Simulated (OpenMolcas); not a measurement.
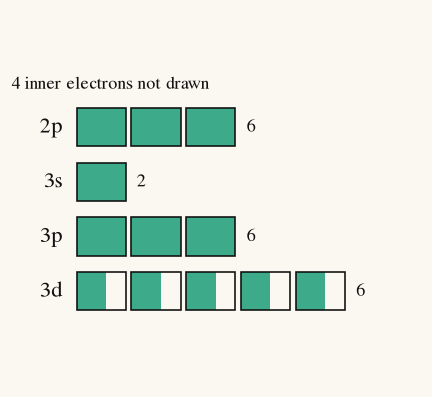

The outer shells of the leading configuration of the lowest level: a box for each of the 2l + 1 orbitals, shaded by the share of the shell that is filled, with the electron count at the right.

Multiconfigurational calculation: Co³⁺ (part 1 of 2)

Co³⁺, among 6 point charges of −2.2 e at 2.07 Å, trigonal prism (D3h), axial distortion 0.95, whose field is part of the energies. Computed at this level: state-averaged CASSCF, active space 6 electrons in the shell 3d, basis ANO-RCC-VDZP, DKH2 scalar Hamiltonian, spin-orbit coupling by RASSI with atomic mean-field integrals (OpenMolcas).

Input:
```
&GATEWAY
Coord
1

Co 0.0 0.0 0.0
Basis=ANO-RCC-VDZP
Group=NoSym
NoMove
AngMom=0.0 0.0 0.0
AMFI
XField
6 Angstrom 0
1.505126 0.000000 1.421089 -2.200000
-0.752563 1.303477 1.421089 -2.200000
-0.752563 -1.303477 1.421089 -2.200000
1.505126 0.000000 -1.421089 -2.200000
-0.752563 1.303477 -1.421089 -2.200000
-0.752563 -1.303477 -1.421089 -2.200000
&SEWARD
&RASSCF
FileOrb=start.orb
Symmetry=1
Spin=5
nActEl=6 0 0
Inactive=9
Ras2=5
CIRoot=5 5 1
SDav=5
CIMx=300
Iter=120 100
PrWF=0.3
OrbListing=Nothing
MaxOrb=0
>>> COPY $Project.JobIph JOB001
&RASSCF
FileOrb=start.orb
Symmetry=1
Spin=3
nActEl=6 0 0
Inactive=9
Ras2=5
CIRoot=45 45 1
SDav=45
CIMx=300
Iter=120 100
PrWF=0.3
OrbListing=Nothing
MaxOrb=0
>>> COPY $Project.JobIph JOB002
&RASSCF
FileOrb=start.orb
Symmetry=1
Spin=1
nActEl=6 0 0
Inactive=9
Ras2=5
CIRoot=50 50 1
SDav=50
CIMx=300
Iter=120 100
PrWF=0.3
OrbListing=Nothing
MaxOrb=0
>>> COPY $Project.JobIph JOB003
&RASSI
NrOfJobIphs=3 5 45 50
1 2 3 4 5
1 2 3 4 5 6 7 8 9 10 11 12 13 14 15 16 17 18 19 20 21 22 23 24 25 26 27
28 29 30 31 32 33 34 35 36 37 38 39 40 41 42 43 44 45
1 2 3 4 5 6 7 8 9 10 11 12 13 14 15 16 17 18 19 20 21 22 23 24 25 26 27
28 29 30 31 32 33 34 35 36 37 38 39 40 41 42 43 44 45 46 47 48 49 50
IphNames
JOB001
JOB002
JOB003
EJob
SpinOrbit
DIPRint=1.0
SOCoupling=1000.0
Subsets=2
Property=9
'ANGMOM' 1 'ANGMOM' 2 'ANGMOM' 3 'MLTPL  1' 1 'MLTPL  1' 2 'MLTPL  1' 3
'AMFI' 1 'AMFI' 2 'AMFI' 3
SOProperty=3
'ANGMOM' 1 'ANGMOM' 2 'ANGMOM' 3
```

The file start.orb holds starting orbitals from an earlier step. A driver script formed the levels outside the program, from RASSI's spin-orbit matrix and the active-space energies, averaged over the components of each term or state.

Run as:
```bash
OMP_NUM_THREADS=1 MOLCAS_MEM=1689 MOLCAS_PROJECT=a pymolcas a.inp > a.log  # once for each step of the input, in one work folder
```

Output (extracts):
```
--- SEWARD ---
Basis set label: CO.ANO-RCC...5S4P2D1F.

      Electronic valence basis set:
      ------------------
      Associated Effective Charge  27.000000 au
      Associated Actual Charge     27.000000 au
      Nuclear Model: Point charge

      Shell  nPrim  nBasis  Cartesian Spherical Contaminant
         s      21       5        X
         p      15       4        X
         d      10       2                 X
         f       6       1                 X
                  Relativistic Douglas-Kroll-Hess integrals:
                    - DKH order of Hamiltonian: 2
                    - DKH order of Properties : 0
                  Atomic mean-field integrals
--- RASSCF ---
Wave function specifications:
      -----------------------------

      Number of closed shell electrons          18
      Number of electrons in active shells       6
      Max number of holes in RAS1 space          0
      Max nr of electrons in RAS3 space          0
      Number of inactive orbitals                9
      Number of active orbitals                  5
      Number of secondary orbitals              20
      Spin quantum number                      2.0
      State symmetry                             1
Orbital specifications:
      -----------------------

      Symmetry species                           1
                                                 a
      Frozen orbitals                            0
      Inactive orbitals                          9
      Active orbitals                            5
      RAS1 orbitals                              0
      RAS2 orbitals                              5
      RAS3 orbitals                              0
      Secondary orbitals                        20
      Deleted orbitals                           0
      Number of basis functions                 34
      Number of CSFs                             5
      Number of root(s) required                 5
      Iter CI   SX   CI       RASSCF       Energy    max ROT     max BLB   max BLB  Level Ln srch  Step   QN
          iter iter root      energy       change     param      element    value   shift minimum  type update
 Nr of preliminary CI iterations:   1
      Total energies have been shifted. Add                -1000.00 au
        1   1    8    0  -399.63704071    0.00E+00   1.58E-01*  13  26 1  5.00E-01*  0.31   0.00    SX    NO
        2   1    8    0  -399.94015068   -3.03E-01* -3.65E-02    8  21 1  3.04E-01*  0.73   0.00    SX    NO
        3   1    8    0  -399.97110989   -3.10E-02* -1.60E-02    9  22 1 -5.05E-02*  0.59   0.00    SX    NO
        4   1    7    0  -399.97392369   -2.81E-03* -9.90E-03    8  21 1  2.88E-02*  0.64   0.00    SX    NO
        5   1    7    0  -399.97436658   -4.43E-04*  6.79E-03    9  22 1 -7.93E-03*  0.62   0.84    QN   YES
        6   1    6    0  -399.97446770   -1.01E-04*  7.02E-03   12  16 1 -3.49E-03*  0.62   2.05    LS   YES
        7   1    7    0  -399.97450338   -3.57E-05* -8.94E-03    8  21 1  3.39E-03*  0.63   1.02    QN   YES
        8   1    6    0  -399.97454586   -4.25E-05* -8.58E-03   13  26 1 -1.58E-03*  0.62   1.98    LS   YES
        9   1    6    0  -399.97455971   -1.38E-05* -1.62E-03    8  21 1 -1.49E-03*  0.62   1.02    QN   YES
       10   1    6    0  -399.97456480   -5.09E-06* -1.17E-03   12  15 1 -6.13E-04*  0.62   1.73    LS   YES
       11   1    5    0  -399.97456589   -1.09E-06*  1.07E-04    7  20 1  3.24E-04*  0.62   1.00    QN   YES
       12   1    5    0  -399.97456600   -1.08E-07*  5.14E-05    7  20 1  1.16E-04*  0.62   1.48    LS   YES
       13   1    5    0  -399.97456601   -1.27E-08* -4.67E-05    5  22 1 -3.91E-05   0.62   1.00    QN   YES
       14   1    4    0  -399.97456601   -9.57E-10   2.29E-06   14  27 1 -3.66E-06   0.62   1.10    QN   YES
      Convergence after 14 iterations
       15   1    4    0  -399.97456601   -4.02E-11   2.29E-06   12  25 1  1.26E-06   0.62   1.10    QN   YES
      Natural orbitals and occupation numbers for root  1
      sym 1:   1.000000   1.000000   1.000000   1.000000   2.000000
      Natural orbitals and occupation numbers for root  2
      sym 1:   2.000000   1.000000   1.000000   1.000000   1.000000
      Natural orbitals and occupation numbers for root  3
      sym 1:   1.000000   1.000000   2.000000   1.000000   1.000000
::    RASSCF root number  1 Total energy:  -1399.99197399
::    RASSCF root number  2 Total energy:  -1399.99197399
::    RASSCF root number  3 Total energy:  -1399.96763880
::    RASSCF root number  4 Total energy:  -1399.96062165
::    RASSCF root number  5 Total energy:  -1399.96062164
--- RASSCF ---
Wave function specifications:
      -----------------------------

      Number of closed shell electrons          18
      Number of electrons in active shells       6
      Max number of holes in RAS1 space          0
      Max nr of electrons in RAS3 space          0
      Number of inactive orbitals                9
      Number of active orbitals                  5
      Number of secondary orbitals              20
      Spin quantum number                      1.0
      State symmetry                             1
Orbital specifications:
      -----------------------

      Symmetry species                           1
                                                 a
      Frozen orbitals                            0
      Inactive orbitals                          9
      Active orbitals                            5
      RAS1 orbitals                              0
      RAS2 orbitals                              5
      RAS3 orbitals                              0
      Secondary orbitals                        20
      Deleted orbitals                           0
      Number of basis functions                 34
      Number of CSFs                            45
      Number of root(s) required                45
      Iter CI   SX   CI       RASSCF       Energy    max ROT     max BLB   max BLB  Level Ln srch  Step   QN
          iter iter root      energy       change     param      element    value   shift minimum  type update
 Nr of preliminary CI iterations:   1
      Total energies have been shifted. Add                -1000.00 au
        1   1    7    0  -399.79586642    0.00E+00   7.70E-03   13  26 1 -2.20E-02*  0.62   0.00    SX    NO
        2   1    7    0  -399.79664375   -7.77E-04* -4.16E-03    9  22 1 -1.63E-02*  0.60   0.00    SX    NO
        3   1    6    0  -399.79674367   -9.99E-05*  4.45E-03   12  16 1 -2.61E-03*  0.60   0.00    SX    NO
        4   1    6    0  -399.79677094   -2.73E-05* -3.50E-03    9  22 1 -2.02E-03*  0.60   0.00    SX    NO
        5   1    6    0  -399.79678603   -1.51E-05* -1.58E-02   12  16 1 -1.81E-03*  0.60   2.50    QN   YES
        6   1    6    0  -399.79682173   -3.57E-05*  6.38E-03    7  21 1  2.21E-03*  0.60   1.33    QN   YES
        7   1    6    0  -399.79682692   -5.19E-06* -6.39E-04    7  21 1  8.97E-04*  0.60   1.16    QN   YES
        8   1    5    0  -399.79682731   -3.88E-07* -1.03E-04    9  22 1  1.57E-04*  0.60   1.25    QN   YES
        9   1    5    0  -399.79682735   -3.32E-08* -3.27E-05   12  15 1 -2.69E-05   0.60   1.12    QN   YES
       10   1    4    0  -399.79682735   -1.64E-09   9.90E-06    8  20 1 -1.48E-05   0.60   1.33    QN   YES
      Convergence after 10 iterations
       11   1    4    0  -399.79682735   -2.03E-10   9.90E-06    8  20 1 -1.76E-06   0.60   1.33    QN   YES
      Natural orbitals and occupation numbers for root  1
      sym 1:   0.740639   1.435276   1.648170   0.740638   1.435277
      Natural orbitals and occupation numbers for root  2
      sym 1:   0.740648   1.435321   1.648061   0.740648   1.435321
      Natural orbitals and occupation numbers for root  3
      sym 1:   0.618610   1.515218   1.303681   0.879148   1.683344
::    RASSCF root number  1 Total energy:  -1399.87060482
::    RASSCF root number  2 Total energy:  -1399.87058363
::    RASSCF root number  3 Total energy:  -1399.86907074
::    RASSCF root number  4 Total energy:  -1399.86907074
::    RASSCF root number  5 Total energy:  -1399.86766137
::    RASSCF root number  6 Total energy:  -1399.86766137
::    RASSCF root number  7 Total energy:  -1399.86506866
::    RASSCF root number  8 Total energy:  -1399.86467497
::    RASSCF root number  9 Total energy:  -1399.86467497
::    RASSCF root number 10 Total energy:  -1399.84873081
::    RASSCF root number 11 Total energy:  -1399.84873081
::    RASSCF root number 12 Total energy:  -1399.84718474
::    RASSCF root number 13 Total energy:  -1399.84718232
::    RASSCF root number 14 Total energy:  -1399.84718232
::    RASSCF root number 15 Total energy:  -1399.84666374
::    RASSCF root number 16 Total energy:  -1399.84666374
::    RASSCF root number 17 Total energy:  -1399.84348028
::    RASSCF root number 18 Total energy:  -1399.84343124
::    RASSCF root number 19 Total energy:  -1399.83608620
::    RASSCF root number 20 Total energy:  -1399.83608620
::    RASSCF root number 21 Total energy:  -1399.83359555
::    RASSCF root number 22 Total energy:  -1399.83164171
::    RASSCF root number 23 Total energy:  -1399.83095346
::    RASSCF root number 24 Total energy:  -1399.83095346
::    RASSCF root number 25 Total energy:  -1399.82787280
::    RASSCF root number 26 Total energy:  -1399.82787280
::    RASSCF root number 27 Total energy:  -1399.82682137
::    RASSCF root number 28 Total energy:  -1399.82682137
::    RASSCF root number 29 Total energy:  -1399.81906987
::    RASSCF root number 30 Total energy:  -1399.81900828
--- RASSCF ---
Wave function specifications:
      -----------------------------

      Number of closed shell electrons          18
      Number of electrons in active shells       6
      Max number of holes in RAS1 space          0
      Max nr of electrons in RAS3 space          0
      Number of inactive orbitals                9
      Number of active orbitals                  5
      Number of secondary orbitals              20
      Spin quantum number                      0.0
      State symmetry                             1
Orbital specifications:
      -----------------------

      Symmetry species                           1
                                                 a
      Frozen orbitals                            0
      Inactive orbitals                          9
      Active orbitals                            5
      RAS1 orbitals                              0
      RAS2 orbitals                              5
      RAS3 orbitals                              0
      Secondary orbitals                        20
      Deleted orbitals                           0
      Number of basis functions                 34
      Number of CSFs                            50
      Number of root(s) required                50
      Iter CI   SX   CI       RASSCF       Energy    max ROT     max BLB   max BLB  Level Ln srch  Step   QN
          iter iter root      energy       change     param      element    value   shift minimum  type update
 Nr of preliminary CI iterations:   1
      Total energies have been shifted. Add                -1000.00 au
        1   1    7    0  -399.70847653    0.00E+00   4.67E-03   13  26 1 -1.10E-02*  0.59   0.00    SX    NO
        2   1    6    0  -399.70868392   -2.07E-04* -2.63E-03    9  22 1 -8.57E-03*  0.58   0.00    SX    NO
        3   1    6    0  -399.70872059   -3.67E-05*  2.90E-03   12  16 1 -1.66E-03*  0.58   0.00    SX    NO
        4   1    6    0  -399.70873648   -1.59E-05* -2.35E-03   12  16 1 -1.33E-03*  0.58   0.00    SX    NO
        5   1    6    0  -399.70874753   -1.11E-05* -1.63E-02   12  16 1 -1.24E-03*  0.58   2.50    QN   YES
        6   1    6    0  -399.70878594   -3.84E-05*  2.44E-03    7  21 1  1.34E-03*  0.58   1.13    QN   YES
        7   1    6    0  -399.70878723   -1.29E-06*  6.93E-05    7  21 1  3.73E-04*  0.58   1.13    QN   YES
        8   1    5    0  -399.70878731   -8.61E-08* -6.19E-05   11  18 1 -3.50E-05   0.58   1.23    QN   YES
        9   1    4    0  -399.70878732   -6.15E-09   7.19E-06    8  20 1 -1.56E-05   0.58   1.13    QN   YES
      Convergence after  9 iterations
       10   1    4    0  -399.70878732   -3.67E-10   7.19E-06    8  20 1 -6.45E-06   0.58   1.13    QN   YES
      Natural orbitals and occupation numbers for root  1
      sym 1:   0.593694   1.621633   1.595489   1.595489   0.593694
      Natural orbitals and occupation numbers for root  2
      sym 1:   0.625058   1.094858   1.533760   1.822878   0.923446
      Natural orbitals and occupation numbers for root  3
      sym 1:   0.625058   1.822735   1.533998   1.094764   0.923446
::    RASSCF root number  1 Total energy:  -1399.81965007
::    RASSCF root number  2 Total energy:  -1399.81688611
::    RASSCF root number  3 Total energy:  -1399.81688611
::    RASSCF root number  4 Total energy:  -1399.81106875
::    RASSCF root number  5 Total energy:  -1399.81106875
::    RASSCF root number  6 Total energy:  -1399.81045938
::    RASSCF root number  7 Total energy:  -1399.81045043
::    RASSCF root number  8 Total energy:  -1399.80492861
::    RASSCF root number  9 Total energy:  -1399.80492861
::    RASSCF root number 10 Total energy:  -1399.79397396
::    RASSCF root number 11 Total energy:  -1399.79397375
::    RASSCF root number 12 Total energy:  -1399.79347182
::    RASSCF root number 13 Total energy:  -1399.79347182
::    RASSCF root number 14 Total energy:  -1399.79199023
::    RASSCF root number 15 Total energy:  -1399.79195747
::    RASSCF root number 16 Total energy:  -1399.78997627
::    RASSCF root number 17 Total energy:  -1399.78865143
::    RASSCF root number 18 Total energy:  -1399.78865143
::    RASSCF root number 19 Total energy:  -1399.78631118
::    RASSCF root number 20 Total energy:  -1399.78631117
::    RASSCF root number 21 Total energy:  -1399.78155219
::    RASSCF root number 22 Total energy:  -1399.78155219
::    RASSCF root number 23 Total energy:  -1399.76615889
::    RASSCF root number 24 Total energy:  -1399.74910402
::    RASSCF root number 25 Total energy:  -1399.74655836
::    RASSCF root number 26 Total energy:  -1399.74655836
::    RASSCF root number 27 Total energy:  -1399.74459929
::    RASSCF root number 28 Total energy:  -1399.74459929
::    RASSCF root number 29 Total energy:  -1399.72671440
::    RASSCF root number 30 Total energy:  -1399.72241061
```

(Continued in part 2.) Outcome of the run: converged.

Cost: the OpenMolcas run behind this took 26 s (wall time) on one thread of Arm Neoverse V1. The host was shared with other jobs.
